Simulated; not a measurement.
## Bands, cutoff and cost in G0W0 for Ga2Se3 (Imm2)

How do accuracy and time trade against each other in G0W0 on Ga2Se3 (Imm2)?

Method: G0W0 on LDA, plane waves, PAW; PAW set soft_1.

## 1. Set-up

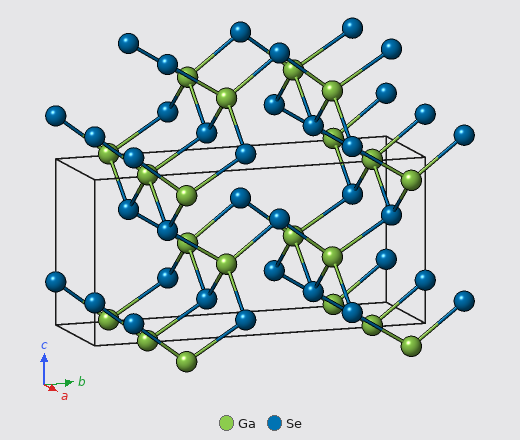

The cell as given, slightly off an axis (gallium green, selenium blue). 2×1×2 cells are drawn. This picture shows the conventional cell, with its axes. Some periodic images of atoms are drawn too.

The cell and positions are those that the Materials Project relaxed with its own functionals (PBE, PBE+U or r2SCAN), kept fixed.

## 2. 164 empty bands, screening to 69 eV

G0W0 replaces the xc potential by the self-energy, built once from these orbitals. Only a window of levels is corrected, while the sums run over the empty bands that the input names. This step takes PAW set soft_1 files.

Input file input.yaml:

```yaml
crystal:
  lattice:
    - [-1.92872822, 5.83371546, 2.81172783]
    - [1.92872822, -5.83371546, 2.81172783]
    - [1.92872822, 5.83371546, -2.81172783]
  atoms:
    - { symbol: Ga, position: [0.66911762, 0.00901808, 0.66009953] }
    - { symbol: Ga, position: [0.34891855, 0.00901808, 0.33990047] }
    - { symbol: Se, position: [0.3976343, 0.23642511, 0.16120919] }
    - { symbol: Se, position: [0.07521592, 0.23642511, 0.83879081] }
    - { symbol: Se, position: [0.7591136, 0.25911361, 0.5] }
kpoints:
  mp_grid: { grid: [6, 6, 6] }
hamiltonian:
  xc: lda
  pseudopotentials: { kind: paw, paw: { folder: soft_1 }, xc_functional: pbe }
scf:
  occupations: { method: fixed }
gw:
  n_empty_bands: 164
  ecut_chi: 69
  qp_bands: [v2, c2]
  qp_kpoints: band_edges
  screening: { model: contour_deformation }
```

Started as:

```
> dft run input.yaml --threads 3 --pin off --max-ram 92160MiB --backend cuda --events-out ev --progress --plain --runs-dir out --devices 1 --max-vram 13GiB
```

Numbers of over 12 decimals in the logs are rounded to 6 here.

Output:

```text
GPUs: using 1 of 1 available (devices: 1).
Engine: dft, x86_64-unknown-linux-gnu
Pseudopotentials: kind: paw
Pseudopotential: Ga, paw, valence charge 13, recommended cutoff 420 eV (normal), soft_1/Ga.paw
Pseudopotential: Se, paw, valence charge 16, recommended cutoff 420 eV (normal), soft_1/Se.paw
Functional definition: SPW92
  exchange = slater_x
  correlation = pw_c
device memory: the entry about to start is reckoned to put 4.0 GiB on a device that reports 47.0 GiB free (of which the cap on the GPU budget leaves the run 13.0 GiB)
GPU FFT provider: cuFFT
GPU libraries: cuBLAS 13.8.2, cuFFT 12.4.0, cuSOLVER 12.3.4
Crystal: 5 atoms, lattice volume = 126.546 Å³
Basis set: ecut = 420 eV, 2513 PW (Γ)
Bands: 45, of which v1, the nominal top of the filled ones, is band 37 counted from 1 (36 counted from 0)
Symmetry: 4 space group operations
Space group: Imm2 (ITA 44), of the structure as read, at distance tolerance 5.0e-5 Å
k-points: 46 of 216 (time reversal used)
Non-local potential: Ga, projectors of the file, l = 0: 2, l = 1: 2, l = 2: 3, l = 3: 1
Non-local potential: Se, projectors of the file, l = 0: 2, l = 1: 2, l = 2: 3, l = 3: 1
PAW form: soft (Blöchl's): semilocal exchange-correlation on the pseudo side does not see the compensation charge
PAW frozen core: Ga, regenerated for the run's functional, and the local potential with it (the file was generated under x = pbe(κ = 0.804, μ = 0.219515), c = pbe(β = 0.066725))
PAW frozen core: Se, regenerated for the run's functional, and the local potential with it (the file was generated under x = pbe(κ = 0.804, μ = 0.219515), c = pbe(β = 0.066725))
PAW one-centre angular grid: Ga, 590 points (default); XC on 64 Gauss nodes
PAW one-centre angular grid: Se, 590 points (default); XC on 64 Gauss nodes
Initial density: superposition of atomic densities (chi_scale 0.1, normalization cell, long waves kept (reshape's long-wave potential 0.06 eV rms))
Initial wavefunctions: pseudopotential atomic-orbital guess
GPU buffer pool allocated for 110592 grid points (all kernels)
GPU transforms: local potential and band sums: pruned to the plane-wave sphere, on 45×45×45
Functional: x = slater, c = lda
SCF iter   1: F=—  HF=-23567.544922 eV  |F-HF|=—  |Δ(HF+E_count)|=         —  Δρ=5.27e-2  dr2=3.05e0  ethr=3.10e-3  ⟨swp⟩=4.7  Hψ=6587  notcnv=0  defer=273
preconditioner: auto → Resta (q_TF=auto, 2.495 Å⁻¹)  ε∞=3.0  [insulator: Δε(μ)=0.556 eV  Ē_g=15.346 eV  n_scr=38 (ndim 8)  ℏωp=21.9 eV  f_vac=0.029  ε∞_Penn≈3.0]
SCF iter   2: F=—  HF=-23566.652729 eV  |F-HF|=—  |Δ(HF+E_count)|=   8.92e-1  Δρ=2.16e-2  dr2=4.33e-1  ethr=3.10e-3  ⟨swp⟩=2.0  Hψ=3670  notcnv=0  defer=240
SCF iter   3: F=—  HF=-23566.433247 eV  |F-HF|=—  |Δ(HF+E_count)|=   2.19e-1  Δρ=9.41e-3  dr2=8.80e-2  ethr=5.86e-4  ⟨swp⟩=2.0  Hψ=3042  notcnv=0  defer=270
SCF iter   4: F=—  HF=-23566.388710 eV  |F-HF|=—  |Δ(HF+E_count)|=   4.45e-2  Δρ=1.98e-3  dr2=5.84e-3  ethr=1.19e-4  ⟨swp⟩=2.3  Hψ=3052  notcnv=0  defer=275
SCF iter   5: F=—  HF=-23566.390448 eV  |F-HF|=—  |Δ(HF+E_count)|=   1.74e-3  Δρ=5.87e-4  dr2=6.46e-4  ethr=7.90e-6  ⟨swp⟩=2.0  Hψ=3036  notcnv=0  defer=276
SCF iter   6: F=—  HF=-23566.390486 eV  |F-HF|=—  |Δ(HF+E_count)|=   3.89e-5  Δρ=1.57e-4  dr2=5.49e-5  ethr=8.73e-7  ⟨swp⟩=2.0  Hψ=3726  notcnv=0  defer=276
SCF iter   7: F=—  HF=-23566.390458 eV  |F-HF|=—  |Δ(HF+E_count)|=   2.89e-5  Δρ=6.73e-5  dr2=5.44e-6  ethr=7.43e-8  ⟨swp⟩=2.0  Hψ=3772  notcnv=0  defer=144
SCF iter   8: F=—  HF=-23566.390465 eV  |F-HF|=—  |Δ(HF+E_count)|=   6.97e-6  Δρ=2.10e-5  dr2=9.32e-7  ethr=7.35e-9  ⟨swp⟩=2.0  Hψ=3596  notcnv=0  defer=144
SCF iter   9: F=-23566.390464 eV  HF=-23566.390464 eV  |F-HF|=4.48e-8  |Δ(HF+E_count)|=   1.90e-7  Δρ=5.92e-6  dr2=4.62e-8  ethr=1.35e-10  ⟨swp⟩=8.4  Hψ=9325  notcnv=0
SCF 1 converged in 9 iterations: F = -23566.390464 eV  dr2 = 4.62e-8
  greatest PAW one-centre occupation: 1.000 electrons in one spin orbital (limit 2), on the Se atom at site 4 (counted from 0), in its partial waves of l = 2
device memory: the entry about to start is reckoned to put 4.3 GiB (of the 4.7 GiB reckoned in all, the device holds 0.4 GiB already) on a device that reports 47.5 GiB free (of which the cap on the GPU budget leaves the run 12.7 GiB)
NSCF: frozen V_eff on 46 k-points, pencils in batches of 32, up to order 180
the band table was solved once the SCF had ended and its energy, with any forces and stress, was formed, with the checks that follow a solve (8372 applications of the Hamiltonian). They found nothing against the state; the energy, forces and stress were not computed again (output.eigenvalues in the input reference)
device memory: the entry about to start is reckoned to put 4.7 GiB on a device that reports 47.9 GiB free (of which the cap on the GPU budget leaves the run 13.0 GiB)
NSCF: frozen V_eff on 46 k-points
G₀W₀ screening: q 1/46
[... further progress lines ...]
device memory: the entry about to start is reckoned to put 1.0 GiB on a device that reports 51.2 GiB free (of which the cap on the GPU budget leaves the run 13.0 GiB)
NSCF: frozen V_eff on 1 k-points
device memory: the entry about to start is reckoned to put 1.0 GiB on a device that reports 51.2 GiB free (of which the cap on the GPU budget leaves the run 13.0 GiB)
NSCF: frozen V_eff on 1 k-points
device memory: the entry about to start is reckoned to put 1.0 GiB on a device that reports 51.2 GiB free (of which the cap on the GPU budget leaves the run 13.0 GiB)
NSCF: frozen V_eff on 1 k-points
device memory: the entry about to start is reckoned to put 1.0 GiB on a device that reports 51.4 GiB free (of which the cap on the GPU budget leaves the run 13.0 GiB)
NSCF: frozen V_eff on 1 k-points
SCF converged after 9 iterations
Free energy (F): -23566.390464 eV
Harris-Foulkes:  -23566.390464 eV  (|F-HF|=4.48e-8)
Internal energy: -23566.390464 eV  (E = F + TS)
E sigma→0 (E₀):  -23566.390464 eV
Fermi energy:    6.558354 eV
--- Per-component energies (eV) ---
  E_band       = -1401.557161
  E_kinetic    = 556.210826
  E_local      = -11723.527979  (includes V_loc(G=0)·N_el)
  E_nonlocal   = -1232.679783
  E_hartree    = 6393.766450
  E_xc         = -378.874467
  E_vxc        = -382.575531  (∫ρ·V_xc dr)
  E_paw        = -9970.410544  (= ΣΔE_a)
  E_vpaw       = -1406.522192  (= ΣTr[D̂ρ^β])
  E_aug_tail   = -0.001589  (compensation charges beyond the density's cutoff)
  E_ewald      = -7220.982421
  E_core_change = 10.109042  (= ΣΔE_core)
  E_smearing   = -0.000000  (= −TS)
  E_closure    = 0.000000  (closes the sum)
  Σ components = -23566.390464   (vs F -23566.390464, Δ=0.00e0)
--- Band table (eV; the first three rows and the last of 46) ---
  k-point 0: bands = [... 33 lower, 4.4176, 5.5205, 5.5652, 6.4310, 6.9688, 8.5384, 9.9794, 10.9654, ... 4 higher]
  k-point 1: bands = [... 33 lower, 3.6259, 5.1167, 5.2425, 5.6634, 8.1489, 9.6935, 10.3163, 10.7107, ... 4 higher]
  k-point 2: bands = [... 33 lower, 3.5999, 4.2415, 4.4627, 5.0584, 8.5657, 9.0348, 9.3679, 10.0911, ... 4 higher]
  k-point 45: bands = [... 33 lower, 4.2649, 4.3166, 4.7338, 6.5584, 8.0620, 8.1608, 8.1788, 10.7072, ... 4 higher]
--- G₀W₀: contour deformation, 8 samples at zero and on the imaginary axis and 2 off it, 216 q-points, 164 empty bands' worth ---
  eigenvalues of the whole cell's RPA ε∞ on this k-mesh (on a slab, of 1 + 4πα/V) = 7.5738, 7.7382, 10.9497; static W/v taken at q = 0 is 0.108165
  gw.qp_kpoints: band_edges: 19 of 46 stored k-points solved, in 1 pass; an edge of the gap read off the rows below is read off those points alone
    valence top: of the k-points left out ik 43 came nearest to being solved in a further pass, in band 37 (counted from 1, as in the quasiparticle table): it holds the edge there only if its correction is more favourable than any solved in that band by at least 0.615 eV; those differ by 0.087 eV
    conduction bottom: of the k-points left out ik 41 came nearest to being solved in a further pass, in band 39 (counted from 1, as in the quasiparticle table): it holds the edge there only if its correction is more favourable than any solved in that band by at least 1.061 eV; those differ by 0.493 eV
  `?` marks the rows in doubt; gw_qp.tsv's column doubts and the gw_qp event give each row's grounds
    ik  band        ε_KS         Σx   Σc(E_QP)       V_xc       Z   E_QP_lin       E_QP  E_QP is
     0    36      5.5652   -18.1548     1.7310   -16.2623  0.7477     5.4026     5.4037  root
     0    37      6.4310   -17.8798     2.1107   -15.5186  0.7369     6.1770     6.1806  root
     0    38      6.9688   -10.7076    -3.0612   -14.6638  0.7734     7.8440     7.8639  root
     0    39      8.5384    -8.4362    -3.8903   -13.0819  0.7680     9.2727     9.2936  root
     3    36      4.3661   -17.0158     2.3139   -14.4343  0.7269     4.0940     4.0986  root
     3    37      4.5716   -16.6764     2.4749   -13.8972  0.7067     4.2609     4.2673  root
     3    38      8.1111    -9.3675    -3.5289   -13.7023  0.7673     8.8979     8.9170  root
     3    39      8.3242    -6.7146    -3.6563   -10.8303  0.7806     8.8120     8.7837  root ?
     9    36      5.3834   -18.0702     1.8217   -16.0705  0.7468     5.2039     5.2054  root
     9    37      6.3548   -17.7401     2.1629   -15.3138  0.7350     6.0874     6.0914  root
     9    38      7.6669   -11.4825    -3.0786   -15.4256  0.7652     8.5130     8.5315  root
     9    39      8.4916    -8.8707    -3.8564   -13.5211  0.7666     9.2674     9.2856  root
    10    36      5.0534   -17.7895     2.0370   -15.5338  0.7411     4.8323     4.8348  root
    10    37      5.4914   -17.5044     2.2151   -15.0108  0.7297     5.2078     5.2129  root
    10    38      7.8838   -10.0037    -3.4297   -14.3112  0.7683     8.7445     8.7617  root
    10    39      8.5109    -8.7452    -3.7028   -13.2250  0.7676     9.2682     9.2879  root
    11    36      4.7932   -17.3718     2.1403   -14.9864  0.7332     4.5446     4.5482  root
    11    37      5.0263   -17.1143     2.3106   -14.5090  0.7213     4.7253     4.7316  root
    11    38      8.1706   -10.4433    -3.4406   -14.7637  0.7641     9.0347     9.0506  root
    11    39      8.6330    -9.3656    -3.7157   -13.8886  0.7622     9.4234     9.4403  root
    14    36      4.9796   -17.5632     1.9320   -15.4319  0.7414     4.7783     4.7804  root
    14    37      6.2623   -17.6263     2.2511   -15.0945  0.7323     5.9768     5.9816  root
    14    38      7.9866   -10.5136    -3.4848   -14.8836  0.7646     8.8563     8.8720  root
    14    39      8.3599   -10.3879    -3.6119   -14.8691  0.7612     9.2146     9.2293  root
    16    36      4.9262   -17.7022     2.0656   -15.4126  0.7395     4.6994     4.7021  root
[...]
44    36      4.5303   -17.1691     2.2392   -14.6703  0.7309     4.2666     4.2708  root
    44    37      5.0184   -16.9361     2.5017   -14.1160  0.7110     4.6913     4.7000  root
    44    38      7.9735    -9.0638    -3.5193   -13.3716  0.7702     8.7417     8.7621  root
    44    39      8.4031    -9.0697    -3.6600   -13.5411  0.7682     9.1963     9.2146  root
    45    36      4.7338   -18.2173     1.8571   -16.1924  0.7492     4.5648     4.5661  root
    45    37      6.5584   -18.0470     2.1715   -15.6212  0.7369     6.3004     6.3041  root
    45    38      8.0620    -9.5756    -3.6164   -14.0258  0.7678     8.8782     8.8959  root
    45    39      8.1608   -10.9609    -3.6182   -15.5319  0.7585     9.1018     9.1136  root
```

The job ended after 82 s (1 × NVIDIA H100 80GB HBM3 (shared by 6 runs) with 3 threads of AMD EPYC 7R13 (Zen 3), shared host; peak memory 1.8 GiB).

In the SCF lines HF is the Harris–Foulkes energy and dr2 the Hartree energy of the density residual, in eV; the loop may stop once dr2 is under the threshold and the program's other checks hold. Hψ counts applications of the Hamiltonian.

This step gave:

- bands summed: 201
- RPA ε∞ on this mesh (eigenvalues): 7.574, 7.738, 10.95
- plane waves in the screening matrix: 163
- q-points in the mesh: 216
- G0W0 gap on the mesh: 1.560 eV
- k of the valence top: -0.5, -0.5, -0.5
- k of the conduction bottom: 0, 0, 0
- starting gap on the mesh: 0.4105 eV
- Z at the valence top: 0.7369
- Z at the conduction bottom: 0.7734
- least direct G0W0 gap on the computed points: 1.683 eV

The gap on the mesh goes from 0.41 eV to 1.56 eV, a correction of +1.15 eV. Between the two edge states, bare exchange in place of the xc potential would open the gap by 6.38 eV, and correlation takes back 5.23 eV.

## 3. 465 empty bands, screening to 138 eV

Bands and screening cutoff are moved together, since each hides the error of the other.

Edit input.yaml of step 2 so:

```diff
@@ -19,4 +19,4 @@
 gw:
-  n_empty_bands: 164
-  ecut_chi: 69
+  n_empty_bands: 465
+  ecut_chi: 138
   qp_bands: [v2, c2]
```

Output:

```text
GPUs: using 1 of 1 available (devices: 1).
[...]
GPU FFT provider: cuFFT
GPU libraries: cuBLAS 13.8.2, cuFFT 12.4.0, cuSOLVER 12.3.4
Crystal: 5 atoms, lattice volume = 126.546 Å³
Basis set: ecut = 420 eV, 2513 PW (Γ)
Bands: 45, of which v1, the nominal top of the filled ones, is band 37 counted from 1 (36 counted from 0)
Symmetry: 4 space group operations
[...]
k-points: 46 of 216 (time reversal used)
[...]
GPU buffer pool allocated for 110592 grid points (all kernels)
[...]
SCF iter   1: F=—  HF=-23567.544922 eV  |F-HF|=—  |Δ(HF+E_count)|=         —  Δρ=5.27e-2  dr2=3.05e0  ethr=3.10e-3  ⟨swp⟩=4.7  Hψ=6587  notcnv=0  defer=273
[...]
SCF iter   9: F=-23566.390464 eV  HF=-23566.390464 eV  |F-HF|=4.48e-8  |Δ(HF+E_count)|=   1.90e-7  Δρ=5.92e-6  dr2=4.62e-8  ethr=1.35e-10  ⟨swp⟩=8.4  Hψ=9325  notcnv=0
SCF 1 converged in 9 iterations: F = -23566.390464 eV  dr2 = 4.62e-8
[...]
NSCF: frozen V_eff on 46 k-points, pencils in batches of 32, up to order 180
[...]
NSCF: frozen V_eff on 46 k-points
G₀W₀ screening: q 1/46
[... further progress lines ...]
[...]
SCF converged after 9 iterations
Free energy (F): -23566.390464 eV
[...]
Internal energy: -23566.390464 eV  (E = F + TS)
E sigma→0 (E₀):  -23566.390464 eV
Fermi energy:    6.558354 eV
[...]
--- Band table (eV; the first three rows and the last of 46) ---
  k-point 0: bands = [... 33 lower, 4.4176, 5.5205, 5.5652, 6.4310, 6.9688, 8.5384, 9.9794, 10.9654, ... 4 higher]
[...]
3    36      4.3661   -17.0158     1.9871   -14.4343  0.7251     3.8132     3.7717  root
     3    37      4.5716   -16.6764     2.1755   -13.8972  0.7046     4.0048     3.9678  root
     3    38      8.1111    -9.3675    -3.7540   -13.7023  0.7663     8.6370     8.6918  root ?
     3    39      8.3242    -6.7146    -3.7824   -10.8303  0.7805     8.6651     8.6576  root
     9    36      5.3834   -18.0702     1.5297   -16.0705  0.7443     4.8812     4.9134  root ?
     9    37      6.3548   -17.7401     1.8093   -15.3138  0.7326     5.7738     5.7378  root
     9    38      7.6669   -11.4825    -3.4659   -15.4256  0.7637     8.1797     8.1441  root ?
     9    39      8.4916    -8.8707    -4.0671   -13.5211  0.7660     9.0222     9.0749  root
    10    36      5.0534   -17.7895     1.6709   -15.5338  0.7388     4.5175     4.4686  root
[...]
10    39      8.5109    -8.7452    -4.0015   -13.2250  0.7669     9.0264     8.9892  root ?
[...]
11    39      8.6330    -9.3656    -3.9437   -13.8886  0.7612     9.1581     9.2124  root ?
    14    36      4.9796   -17.5632     1.6588   -15.4319  0.7392     4.4732     4.5071  root ?
[...]
42    36      4.8902   -17.3814     1.6525   -15.2546  0.7374     4.3810     4.4158  root ?
[...]
42    39      8.3024    -8.8867    -4.0621   -13.4252  0.7672     8.8149     8.7788  root ?
[...]
44    38      7.9735    -9.0638    -3.8266   -13.3716  0.7694     8.4935     8.4547  root ?
    44    39      8.4031    -9.0697    -3.8830   -13.5411  0.7674     8.9405     8.9915  root
    45    36      4.7338   -18.2173     1.5615   -16.1924  0.7469     4.2411     4.2704  root ?
    45    37      6.5584   -18.0470     1.8048   -15.6212  0.7343     5.9730     5.9374  root
    45    38      8.0620    -9.5756    -3.8541   -14.0258  0.7669     8.6103     8.6581  root
    45    39      8.1608   -10.9609    -3.9287   -15.5319  0.7572     8.7694     8.8032  root
```

The job ended after 5 min (1 × NVIDIA H100 80GB HBM3 (shared by 6 runs) with 3 threads; peak memory 4.2 GiB).

This step gave:

- bands summed: 502
- RPA ε∞ on this mesh (eigenvalues): 7.562, 7.729, 10.93
- plane waves in the screening matrix: 485
- q-points in the mesh: 216
- G0W0 gap on the mesh: 1.642 eV
- k of the valence top: -0.5, -0.5, -0.5
- k of the conduction bottom: 0, 0, 0
- starting gap on the mesh: 0.4105 eV
- Z at the valence top: 0.7343
- Z at the conduction bottom: 0.7723
- least direct G0W0 gap on the computed points: 1.760 eV

Against the run with 6×6×6 mesh, 164 empty bands, screening to 69 eV, PAW set soft_1 files, the gap moves by +0.08 eV.

[end of part 1 of 2]

[Paths, hosts, dates, memory and timing lines, banners, echoed tables and standing remarks are left out of the program output.]

[Logs are printed without paths, hosts, clocks, repeated set-up lines and the standing remarks that a program may print on its own settings, such as how far it seeks lower states.]

[Runs of the session that timed out or met a known fault of the program may be left out.]

[Cells called generated may have been cut or substituted from an entry of the Crystallography Open Database or the Materials Project.]

[Hosts, paths, dates, database ids (printed as entryN), source tags and the programs' standing remarks are cut or masked in the printed files.]
